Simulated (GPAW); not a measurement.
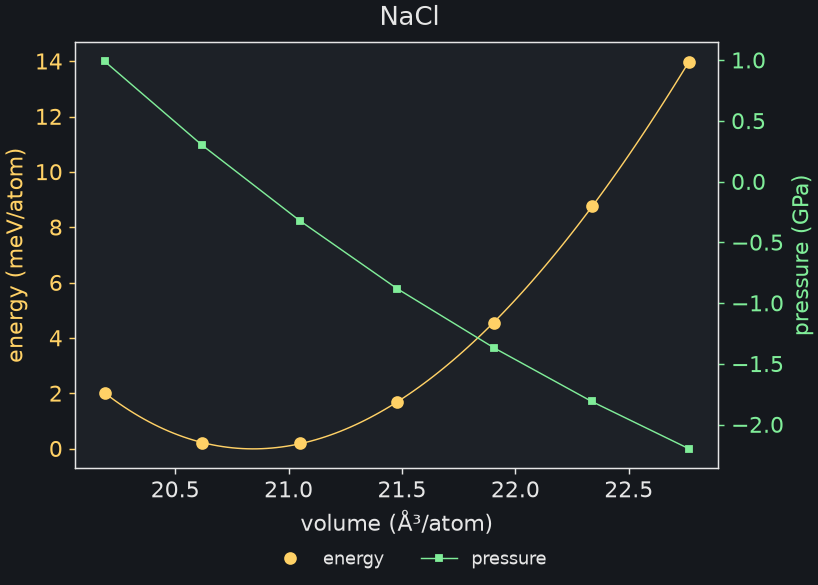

How it was computed, with GPAW 26.7.0: PAW DFT in plane waves, on a grid or in atomic orbitals, no spin polarisation; energies at scaled volumes of the given cell, shape and fractions fixed, counted from the fit's minimum, third-order Birch-Murnaghan fit. Level: mBEEF.

```csv
setting,value
k mesh,6×6×6
occupations,Fermi–Dirac
smearing width,0.05 eV
potentials,GPAW PAW data sets (gpaw data 1.2.1)
wave cutoff,800 eV
program settings,basis pw
```

Cell as given: a = 3.502 Å, b = 3.502 Å, c = 3.502 Å, α = 90.00°, β = 90.00°, γ = 90.00°; 2 atoms.

Energy and pressure against volume for NaCl, space group Pm-3m (No. 221).

A third-order Birch–Murnaghan fit gives V0 = 20.84 Å³/atom, B0 = 29.7 GPa and B′ = 4.5. The energy is 2.02 meV/atom at volume 20.19 Å³/atom and 13.98 meV/atom at 22.77 Å³/atom; the lowest computed point is at volume 20.62 Å³/atom (0.21 meV/atom), and no other minimum shows. The pressure falls from 0.99 GPa at volume 20.19 Å³/atom to −2.20 GPa at 22.77 Å³/atom, and changes sign near 20.83 Å³/atom.

Keep in mind: the fit and the printed pressures don't fully agree, or the minimum lies near the end of the range.

Input file:
```
from ase.eos import EquationOfState
from ase.io import Trajectory, read
from ase.units import GPa
from gpaw import GPAW, PW

atoms = read('NaCl.cif')

traj = Trajectory('eos.traj', 'w')
volumes, energies = [], []
for x in [0.94, 0.96, 0.98, 1.0, 1.02, 1.04, 1.06]:
    a = atoms.copy()
    a.set_cell(atoms.cell * x**(1 / 3), scale_atoms=True)
    calc = GPAW(mode=PW(800),
                xc='mBEEF',
                kpts={'size': (6, 6, 6), 'gamma': True},
                occupations={'name': 'fermi-dirac', 'width': 0.05},
                nbands=15,
                convergence={'density': 1e-05, 'energy': 1e-05},
                maxiter=150,
                txt=f'eos-{x:.2f}.txt')
    a.calc = calc
    energies.append(a.get_potential_energy(force_consistent=True))
    volumes.append(a.get_volume())
    p = -a.get_stress()[:3].mean() / GPa
    calc.write(f'eos-{x:.2f}.gpw')
    traj.write(a)
    print(f'{x:.2f} {volumes[-1]:10.4f} A^3 {energies[-1]:14.6f} eV {p:9.3f} GPa', flush=True)

v0, e0, B = EquationOfState(volumes, energies, eos='birchmurnaghan').fit()
print(f'V0 = {v0:.4f} A^3, E0 = {e0:.6f} eV, B0 = {B / GPa:.2f} GPa')
```

Run as:
```bash
OMP_NUM_THREADS=1 python run.py
```

The mBEEF equation of state behind this (2 atoms in its input) took 5.4 min (wall time) on one thread of Arm Neoverse V2. The host was shared with other jobs, which can slow a run.
